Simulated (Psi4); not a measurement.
**LiCl (SMILES [Li][Cl]), step by step**

Wanted: a structure relaxation (PBE0-D3(BJ)/def2-SVP), then vibrational wavenumbers, then the energy (CCSD(T)/def2-TZVP), then the excited states (TDA-PBE0/def2-SVP) of LiCl. 

The calculation is run with Psi4 1.11.

**What was measured.**

Huber and Herzberg, Constants of Diatomic Molecules quotes, for the gas: bond length 2.02067 Å; harmonic wavenumber 643.31 cm⁻¹.

The runs below are set against these values where they give the same quantity.

### 1 The structure to begin with

The species is LiCl (2 atoms), meant as a singlet with charge 0. As SMILES, `[Li][Cl]`. The shape comes from a force field and isn't a relaxed structure. The run starts from this shape.

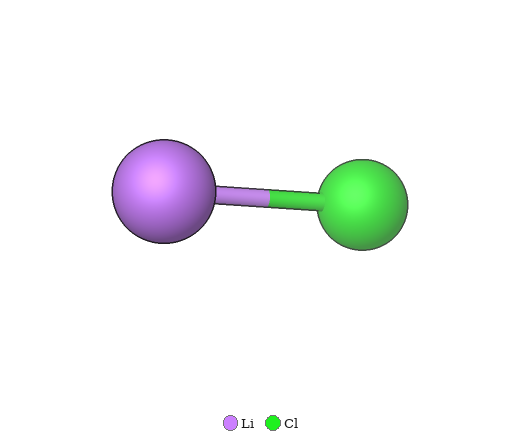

Viewed from a chosen angle; lithium purple, chlorine green.

### 2 A structure relaxation at PBE0-D3(BJ)/def2-SVP (density fitting) (run 1)

job.inp reads:

```
memory 1600 MB

molecule {
  0 1
  Li     0.989100    -0.378100     0.491800
  Cl    -0.959600     0.317900    -0.487700
}

set {
  basis        def2-SVP
  geom_maxiter 60
}

e_tot, wfn = opt('pbe0-d3bj2b', return_wfn=True)
```

On the command line:

```console
$ psi4 job.inp job.out -n 1
```

job.out:

```text
Psi4 1.11 release

gradient() will perform analytic gradient computation.

   => Loading Basis Set <=

    Name: DEF2-SVP
    Role: ORBITAL
    Keyword: BASIS

   => PBE0-D3(BJ): Empirical Dispersion <=

        s6 =       1.000000
        s8 =       1.217700
        a1 =       0.414500
        a2 =       4.859300

         ---------------------------------------------------------
                                   SCF
                              RKS Reference
                        1 Threads,   1525 MiB Core
         ---------------------------------------------------------

  ==> Geometry <==

    Molecular point group: c2v
    Full point group: C_inf_v

    Geometry (in Angstrom), charge = 0, multiplicity = 1:

       Center              X                  Y                   Z               Mass
    ------------   -----------------  -----------------  -----------------  -----------------
         LI          -0.000000000000     0.000000000000     1.906807692174     7.016003436600
         CL           0.000000000000     0.000000000000    -0.382573870607    34.968852682000

  Running in c2v symmetry.

  Rotational constants: A = ************  B =      0.55040  C =      0.55040 [cm^-1]
  Rotational constants: A = ************  B =  16500.69854  C =  16500.69854 [MHz]
  Nuclear repulsion =   11.788352882247661

  Charge       = 0
  Multiplicity = 1
  Electrons    = 20
  Nalpha       = 10
  Nbeta        = 10

  ==> Algorithm <==

  SCF Algorithm Type is DF.
  DIIS enabled.
  MOM disabled.
  Fractional occupation disabled.
  Guess Type is SAD.
  Energy threshold   = 1.00e-08
  Density threshold  = 1.00e-08
  Integral threshold = 1.00e-12

  ==> Primary Basis <==

  Basis Set: DEF2-SVP
    Blend: DEF2-SVP
    Number of shells: 13
    Number of basis functions: 27
    Number of Cartesian functions: 28
    Spherical Harmonics?: true
    Max angular momentum: 2

  ==> DFT Potential <==

   => LibXC <=

    Version 7.1.2

   => Composite Functional: PBE0-D3BJ2B <=

    PBE0-d3bj2b Hyb-GGA Exchange-Correlation Functional

    Deriv               =              1
    GGA                 =           TRUE
    Meta                =          FALSE

    Exchange Hybrid     =           TRUE
    MP2 Hybrid          =          FALSE

   => Exchange Functionals <=

    0.7500   Perdew, Burke & Ernzerhof

   => Exact (HF) Exchange <=

    0.2500               HF

   => Correlation Functionals <=

    1.0000   Perdew, Burke & Ernzerhof

   => LibXC Density Thresholds  <==

    XC_HYB_GGA_XC_PBEH:  1.00E-15

   => Molecular Quadrature <=

    Radial Scheme          =       TREUTLER
    Pruning Scheme         =           NONE
    Nuclear Scheme         =       TREUTLER

    Blocking Scheme        =         OCTREE
    BS radius alpha        =              1
    Pruning alpha          =              1
    Radial Points          =             75
    Spherical Points       =            302
    Total Points           =          44343
    Total Blocks           =            436
    Max Points             =            256
    Max Functions          =             27
    Weights Tolerance      =       1.00E-15

   => Loading Basis Set <=

    Name: (DEF2-SVP AUX)
    Role: JKFIT
    Keyword: DF_BASIS_SCF

  ==> Integral Setup <==

  DFHelper Memory: AOs need 0.001 GiB; user supplied 1.090 GiB.
  SCF_SUBTYPE=INCORE selected. In-core MEM_DF algorithm will be used.
  Using in-core AOs.

  ==> MemDFJK: Density-Fitted J/K Matrices <==

    J tasked:                   Yes
    K tasked:                   Yes
    wK tasked:                   No
    Memory [MiB]:              1116
    Algorithm:                 Core
    Schwarz Cutoff:           1E-12
    Mask sparsity (%):       0.0000
    Fitting Condition:        1E-10

   => Auxiliary Basis Set <=

  Basis Set: (DEF2-SVP AUX)
    Blend: DEF2-UNIVERSAL-JKFIT
    Number of shells: 55
    Number of basis functions: 179
    Number of Cartesian functions: 215
    Spherical Harmonics?: true
    Max angular momentum: 4

  Cached 100.0% of DFT collocation blocks in 0.028 [GiB].

  Minimum eigenvalue in the overlap matrix is 6.1060482128E-02.
  Reciprocal condition number of the overlap matrix is 2.1367851765E-02.
    Using symmetric orthogonalization.

  ==> Pre-Iterations <==

  SCF Guess: Superposition of Atomic Densities via on-the-fly atomic UHF (no occupation information).

   -------------------------
    Irrep   Nso     Nmo
   -------------------------
     A1        14      14
     A2         1       1
     B1         6       6
     B2         6       6
   -------------------------
    Total      27      27
   -------------------------

  ==> Iterations <==

                           Total Energy        Delta E     RMS |[F,P]|

   @DF-RKS iter SAD:  -467.05760145429400   -4.67058e+02   0.00000e+00
   @DF-RKS iter   1:  -467.38880057766568   -3.31199e-01   2.04916e-02 ADIIS/DIIS
   @DF-RKS iter   2:  -467.36331171575915    2.54889e-02   2.40168e-02 ADIIS/DIIS
   @DF-RKS iter   3:  -467.45969719486720   -9.63855e-02   1.23323e-03 ADIIS/DIIS
   @DF-RKS iter   4:  -467.46000634222298   -3.09147e-04   4.37254e-04 ADIIS/DIIS
   @DF-RKS iter   5:  -467.46003403216611   -2.76899e-05   6.68102e-05 DIIS
   @DF-RKS iter   6:  -467.46003481385128   -7.81685e-07   1.91709e-06 DIIS
   @DF-RKS iter   7:  -467.46003481618874   -2.33746e-09   3.19138e-07 DIIS
   @DF-RKS iter   8:  -467.46003481622546   -3.67208e-11   1.86876e-08 DIIS
   @DF-RKS iter   9:  -467.46003481622540    5.68434e-14   9.84755e-10 DIIS
  Energy and wave function converged.

  ==> Post-Iterations <==

   Electrons on quadrature grid:
      Ntotal   =   19.9999986667 ; deviation = -1.333e-06

[... 29 lines left out ...]
    Nuclear Repulsion Energy =             11.7883528822476613
[... 2 lines left out ...]
    DFT Exchange-Correlation Energy =     -22.6626706362567525
[... 2 lines left out ...]
    Total Energy =                       -467.4600348162253454
[... 16 lines left out ...]
 Dipole Z            :          4.5229471           -1.4802843            3.0426628
[... 106 lines left out ...]
	Measures of convergence in internal coordinates in au.
[... 78 lines left out ...]
    Weights Tolerance      =       1.00E-15
[... 56 lines left out ...]
   @DF-RKS iter   1:  -467.46865021529095    2.06483e-02   9.44568e-04 ADIIS/DIIS
[... 2 lines left out ...]
   @DF-RKS iter   4:  -467.46882428959475   -7.27506e-07   2.78228e-05 DIIS
[... 2 lines left out ...]
   @DF-RKS iter   7:  -467.46882443669813   -1.14255e-11   4.71858e-09 DIIS
[... 13 lines left out ...]
  @DF-RKS Final Energy:  -467.46882443669813
[... 5 lines left out ...]
    Two-Electron Energy =                 215.0818158240439004
[... 2 lines left out ...]
    VV10 Nonlocal Energy =                  0.0000000000000000
[... 16 lines left out ...]
 Dipole Y            :          0.0000000            0.0000000            0.0000000
[... 74 lines left out ...]
	                                 ==> Convergence Check <==
[... 8 lines left out ...]
	  Convergence Criteria     1.00e-06 *    3.00e-04 *             o    1.20e-03 *             o
[... 88 lines left out ...]
   @DF-RKS iter   0:  -467.49138789298968   -4.67491e+02   6.99553e-03
[... 2 lines left out ...]
   @DF-RKS iter   3:  -467.46957294055181   -5.36980e-05   4.66481e-05 DIIS
[... 2 lines left out ...]
   @DF-RKS iter   6:  -467.46957333517446   -1.80518e-09   1.01616e-07 DIIS
[... 8 lines left out ...]
    Final Occupation by Irrep:
[... 10 lines left out ...]
    One-Electron Energy =                -674.7252523363843011
[... 2 lines left out ...]
    Empirical Dispersion Energy =          -0.0006437576704428
[... 16 lines left out ...]
 Dipole X            :          0.0000000            0.0000000            0.0000000
[... 41 lines left out ...]
    Weights Tolerance      =       1.00E-15
[... 40 lines left out ...]
	   Step    Total Energy     Delta E     Max Force     RMS Force      Max Disp      RMS Disp
[... 82 lines left out ...]
                           Total Energy        Delta E     RMS |[F,P]|
[... 3 lines left out ...]
   @DF-RKS iter   2:  -467.47032841331861   -1.07377e-05   3.52109e-04 ADIIS/DIIS
[... 2 lines left out ...]
   @DF-RKS iter   5:  -467.47034682002300   -1.44852e-08   1.29273e-06 DIIS
[... 2 lines left out ...]
  Energy and wave function converged.
[... 16 lines left out ...]
    Nuclear Repulsion Energy =             13.3919748408786159
[... 2 lines left out ...]
    DFT Exchange-Correlation Energy =     -22.6828739268229995
[... 2 lines left out ...]
    Total Energy =                       -467.4703468204713204
[... 16 lines left out ...]
 Dipole Z            :          3.9117551           -1.3030277            2.6087274
[... 75 lines left out ...]
	Measures of convergence in internal coordinates in au.
[... 67 lines left out ...]
    Weights Tolerance      =       1.00E-15
[... 22 lines left out ...]
   @DF-RKS iter   1:  -467.47036879812288    1.77791e-03   6.26429e-05 DIIS
[... 2 lines left out ...]
   @DF-RKS iter   4:  -467.47036969601299   -2.84359e-09   1.70073e-06 DIIS
[... 2 lines left out ...]
  Energy and wave function converged.
[... 16 lines left out ...]
    Nuclear Repulsion Energy =             13.4848024162340732
[... 2 lines left out ...]
    DFT Exchange-Correlation Energy =     -22.6842401187686029
[... 2 lines left out ...]
    Total Energy =                       -467.4703696965819972
[... 16 lines left out ...]
 Dipole Z            :          3.8809333           -1.2940578            2.5868755
[... 75 lines left out ...]
	Measures of convergence in internal coordinates in au.
[... 67 lines left out ...]
    Weights Tolerance      =       1.00E-15
[... 11 lines left out ...]
  Cached 100.0% of DFT collocation blocks in 0.028 [GiB].

  Minimum eigenvalue in the overlap matrix is 4.4891341239E-02.
  Reciprocal condition number of the overlap matrix is 1.4931022207E-02.
    Using symmetric orthogonalization.

  ==> Iterations <==

                           Total Energy        Delta E     RMS |[F,P]|

   @DF-RKS iter   0:  -467.46998183689317   -4.67470e+02   1.31096e-04
   @DF-RKS iter   1:  -467.47037054604215   -3.88709e-04   1.38355e-05 DIIS
   @DF-RKS iter   2:  -467.47037056344897   -1.74068e-08   1.34584e-05 DIIS
   @DF-RKS iter   3:  -467.47037058988229   -2.64333e-08   9.64012e-07 DIIS
   @DF-RKS iter   4:  -467.47037059002105   -1.38755e-10   3.69664e-07 DIIS
   @DF-RKS iter   5:  -467.47037059004748   -2.64322e-11   5.04374e-08 DIIS
   @DF-RKS iter   6:  -467.47037059004799   -5.11591e-13   2.16690e-09 DIIS
  Energy and wave function converged.

  ==> Post-Iterations <==

   Electrons on quadrature grid:
      Ntotal   =   19.9999982481 ; deviation = -1.752e-06

    Orbital Energies [Eh]
    ---------------------

    Doubly Occupied:

       1A1  -101.566314     2A1    -9.416938     3A1    -7.152794
       1B1    -7.151520     1B2    -7.151520     4A1    -2.039230
       5A1    -0.717650     6A1    -0.273713     2B1    -0.248689
       2B2    -0.248689

    Virtual:

       7A1    -0.047820     3B2     0.049189     3B1     0.049189
       8A1     0.055721     9A1     0.152517    10A1     0.504239
       4B1     0.525852     4B2     0.525852    11A1     0.685990
      12A1     0.885121     1A2     0.885129     5B2     0.889825
       5B1     0.889825    13A1     0.963223     6B1     1.009155
       6B2     1.009155    14A1     1.200771

    Final Occupation by Irrep:
             A1    A2    B1    B2
    DOCC [     6,    0,    2,    2 ]
    NA   [     6,    0,    2,    2 ]
    NB   [     6,    0,    2,    2 ]

  @DF-RKS Final Energy:  -467.47037059004799

   => Energetics <=

    Nuclear Repulsion Energy =             13.4643432681559396
    One-Electron Energy =                -673.8873430327956839
    Two-Electron Energy =                 215.6372094676301856
    DFT Exchange-Correlation Energy =     -22.6839373074255874
    Empirical Dispersion Energy =          -0.0006429856128663
    VV10 Nonlocal Energy =                  0.0000000000000000
    Total Energy =                       -467.4703705900479349

Computation Completed

Properties will be evaluated at   0.000000,   0.000000,   0.000000 [a0]

Properties computed using the SCF density matrix

 Multipole Moments:

 ------------------------------------------------------------------------------------
     Multipole            Electronic (a.u.)      Nuclear  (a.u.)        Total (a.u.)
 ------------------------------------------------------------------------------------

 L = 1.  Multiply by 2.5417464519 to convert [e a0] to [Debye]
 Dipole X            :          0.0000000            0.0000000            0.0000000
 Dipole Y            :          0.0000000            0.0000000            0.0000000
 Dipole Z            :          3.8876896           -1.2960241            2.5916654
 Magnitude           :                                                    2.5916654

 ------------------------------------------------------------------------------------

	total time  =          0 seconds =       0.00 minutes

         ------------------------------------------------------------
                                   SCF GRAD
         ------------------------------------------------------------

  ==> Geometry <==

    Molecular point group: c2v
    Full point group: C_inf_v

    Geometry (in Angstrom), charge = 0, multiplicity = 1:

       Center              X                  Y                   Z               Mass
    ------------   -----------------  -----------------  -----------------  -----------------
         LI          -0.000000000000     0.000000000000     1.669455502304     7.016003436600
         CL           0.000000000000     0.000000000000    -0.334952526122    34.968852682000

  Nuclear repulsion =   13.464343268155940

   => Molecular Quadrature <=

    Radial Scheme          =       TREUTLER
    Pruning Scheme         =           NONE
    Nuclear Scheme         =       TREUTLER

    Blocking Scheme        =         OCTREE
    BS radius alpha        =              1
    Pruning alpha          =              1
    Radial Points          =             75
    Spherical Points       =            302
    Total Points           =          44329
    Total Blocks           =            439
    Max Points             =            256
    Max Functions          =             27
    Weights Tolerance      =       1.00E-15

  -Total Gradient:
     Atom            X                  Y                   Z
    ------   -----------------  -----------------  -----------------
       1        0.000000000000    -0.000000000000     0.000131580255
       2        0.000000000000     0.000000000000    -0.000076703074

	total time  =          0 seconds =       0.00 minutes

    			-----------------------------------------

    			 OPTKING 3.0: for geometry optimizations

    			        with contributions from

    			-----------------------------------------

	                            ===> Fragment 1 <==

	 Z (Atomic Numbers)          Masses                          Geom
	       3.000000             7.016003         -0.00000000  0.00000000  3.15481368
	      17.000000            34.968853          0.00000000  0.00000000 -0.63296854

	 - Coordinate -           - BOHR/RAD -       - ANG/DEG -
	 R(1,2)           =         3.787782           2.004408

	        --- Internal Coordinate Step in ANG or DEG, aJ/ANG or AJ/DEG ---
	-------------------------------------------------------------------------------
	           Coordinate      Previous         Force          Change          New
	           ----------      --------        ------          ------        ------
	               R(1,2)       2.00441       -0.00086       -0.00066       2.00375
	-------------------------------------------------------------------------------

	                                 ==> Convergence Check <==

	Measures of convergence in internal coordinates in au.

	Criteria marked as inactive (o), active & met (*), and active & unmet ( ).

	----------------------------------------------------------------------------------------------
	   Step    Total Energy     Delta E     Max Force     RMS Force      Max Disp      RMS Disp
	----------------------------------------------------------------------------------------------
	  Convergence Criteria     1.00e-06 *    3.00e-04 *             o    1.20e-03 *             o
	----------------------------------------------------------------------------------------------
	     6    -467.47037059   -8.93e-07 *    1.04e-04 *    1.04e-04 o    1.25e-03      1.25e-03 o  ~
	----------------------------------------------------------------------------------------------

Next Geometry in Ang
	Fragment 1 (Ang)

	   Li  -0.0000000000   0.0000000000   1.6691256983
	   Cl   0.0000000000   0.0000000000  -0.3346227221

    Final optimized geometry and variables:
    Molecular point group: c2v
    Full point group: C_inf_v

    Geometry (in Angstrom), charge = 0, multiplicity = 1:

    LI           0.000000000000     0.000000000000     1.669455502304
    CL           0.000000000000     0.000000000000    -0.334952526122

    Psi4 run time: 0:00:05.39

[set-up sections that repeat, and orbital energies of the middle runs, are left out above]
```

Standard output:

```text
Optimizer: Optimization complete!
```

Wall time 6.3 s (1 thread of INTEL XEON PLATINUM 8581C at 2.30GHz (Emerald Rapids), shared host); peak memory 0.26 GiB.

The path in brief:

| step | energy from the first frame kept (eV) | largest force (eV/Å) |
| --- | --- | --- |
| 0 | 0.0000 | 1.6375 |
| 1 | -0.2392 | 0.8000 |
| 2 | -0.2596 | 0.7164 |
| 3 | -0.2806 | 0.1113 |
| 4 | -0.2812 | 0.0263 |
| 5 | -0.2813 | 0.0068 |

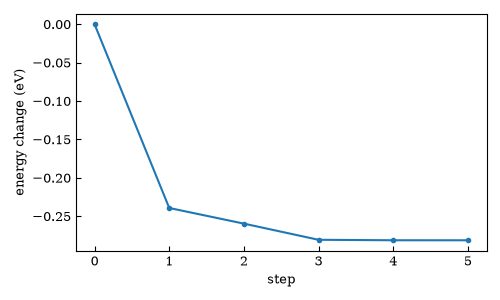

Energy along the run.

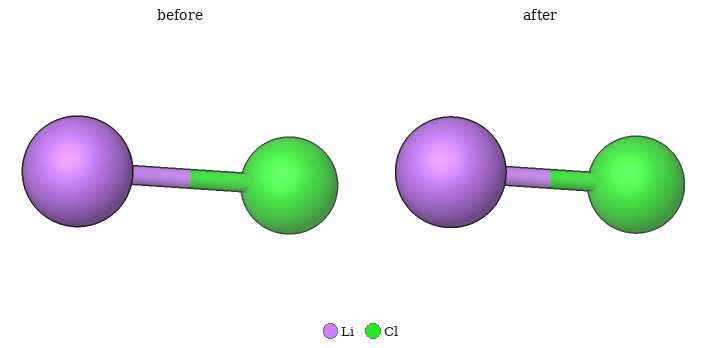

Before and after, at one scale.

After the run. Bond lengths: Li1–Cl2 2.004 Å.

### 3 Vibrational wavenumbers at PBE0-D3(BJ)/def2-SVP (density fitting) (run 2)

calc.in reads:

```
memory 1.6 GB

molecule molecule1 {
  0 1
  Li     1.48734296    -0.57814659     0.73746562
  Cl    -1.73678114     0.57338637    -0.88311626
  units au
  symmetry c1
}

set t 298.15
set rotational_symmetry_number 1

e_tot = freq("pbe0-d3(bj)/def2-SVP")
```

On the command line:

```console
$ psi4 calc.in calc.out -n 1
```

calc.out, cut to the lines that bear on the results:

```text
[...]
  Running in c1 symmetry.
[...]
  Nuclear repulsion =   13.464345204407497
[...]
  Multiplicity = 1
[...]
  Nalpha       = 10
  Nbeta        = 10
[...]
    Number of basis functions: 27
[...]
   @DF-RKS iter   1:  -467.40233112737758   -3.21440e-01   1.25240e-02 ADIIS/DIIS
[...]
   @DF-RKS iter   8:  -467.47037008932614   -4.49063e-12   6.18496e-09 DIIS
[...]
  @DF-RKS Final Energy:  -467.47037008932614
   => Energetics <=
    Nuclear Repulsion Energy =             13.4569967845694709
    One-Electron Energy =                -673.8735365786022840
    Two-Electron Energy =                 215.6306415335177178
    DFT Exchange-Correlation Energy =     -22.6838288572823572
    Empirical Dispersion Energy =          -0.0006429715287033
    VV10 Nonlocal Energy =                  0.0000000000000000
    Total Energy =                       -467.4703700893261384
[...]
 Multipole Moments:
 ------------------------------------------------------------------------------------
     Multipole            Electronic (a.u.)      Nuclear  (a.u.)        Total (a.u.)
 ------------------------------------------------------------------------------------
 L = 1.  Multiply by 2.5417464519 to convert [e a0] to [Debye]
 Dipole X            :          0.0000001            0.0000000            0.0000001
 Dipole Y            :         -0.0000000            0.0000000           -0.0000000
 Dipole Z            :          3.8901207           -1.2967317            2.5933890
 Magnitude           :                                                    2.5933890
[...]
  -Total Gradient:
     Atom            X                  Y                   Z
    ------   -----------------  -----------------  -----------------
       1        0.000000001296    -0.000000000085     0.000341053627
       2       -0.000000001296     0.000000000085    -0.000286556867
[...]
  ==> Harmonic Vibrational Analysis <==
[...]
  Freq [cm^-1]                 677.6876
[...]
  IR activ [km/mol]            115.9031
[...]
  Total E_0, Enthalpy at 0 [K]                                                         -467.46882670 [Eh]
[...]
  Total H, Enthalpy at  298.15 [K]                                                     -467.46540011 [Eh]
[...]
  Total G, Gibbs energy at  298.15 [K]                                                 -467.48949383 [Eh]
[...]
```

It took 6.9 s on 1 thread of INTEL XEON PLATINUM 8581C at 2.30GHz (Emerald Rapids), shared host; peak memory 0.25 GiB.

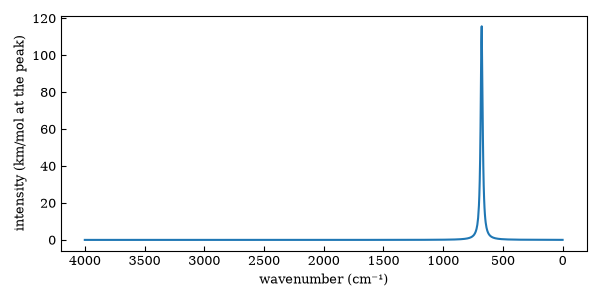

Harmonic infrared spectrum, unscaled, lines broadened by 10 cm⁻¹.

[end of part 1 of 2]
